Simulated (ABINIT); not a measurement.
# Electron bands of NaHO

NaHO, tetragonal, space group P4/nmm (No. 129); a = 4.410 Å and c = 3.215 Å. The bands below were taken from an LDA calculation by ABINIT (a plane-wave cutoff of 1034 eV). Dots are the computed points. Zero is the top of the valence band.

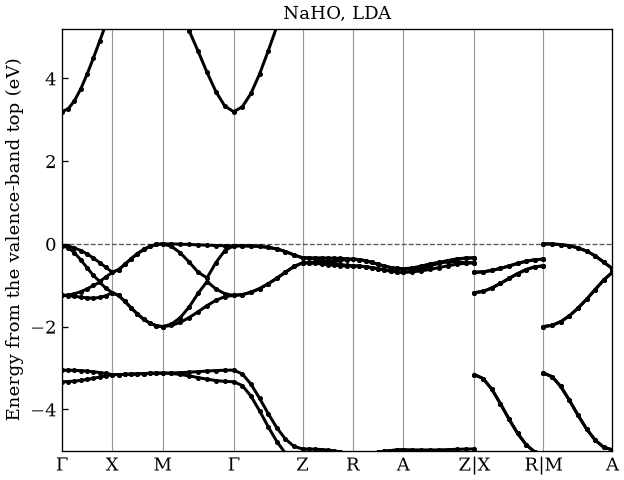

Along this path the valence-band top lies at M and the conduction-band bottom at Γ. The gap between them is 3.19 eV and indirect; the smallest vertical gap is 3.24 eV, at Γ. The top valence bands (4 of them) reach down to −2.0 eV. LDA as a rule gives too small a gap, so the measured one is probably larger. The run says nothing on whether this crystal structure is the stable one.

| point | highest filled (eV) | lowest empty (eV) | difference (eV) |
| --- | --- | --- | --- |
| Γ | −0.05 | 3.19 | 3.24 |
| X | −0.69 | 5.72 | 6.40 |
| M | 0.00 | 6.00 | 6.00 |
| Z | −0.34 | 6.47 | 6.80 |
| R | −0.37 | 7.51 | 7.88 |
| A | −0.60 | 8.48 | 9.08 |

Some of these levels lie outside the frame of the plot.

Wall times in the study that this comes from, which may hold more runs than are used here (ABINIT, LDA, NaHO, 6 atoms, cutoff 38 Ha), all on 4 MPI ranks of Intel Xeon 6975P-C (Granite Rapids), shared host:

| run | k-mesh | wall time |
| --- | --- | --- |
| SCF | 6×6×6 | 27 s |
| bands | – | 18 s |

Each time is that of one step. Some steps read the files of earlier runs, which need not all be listed here.
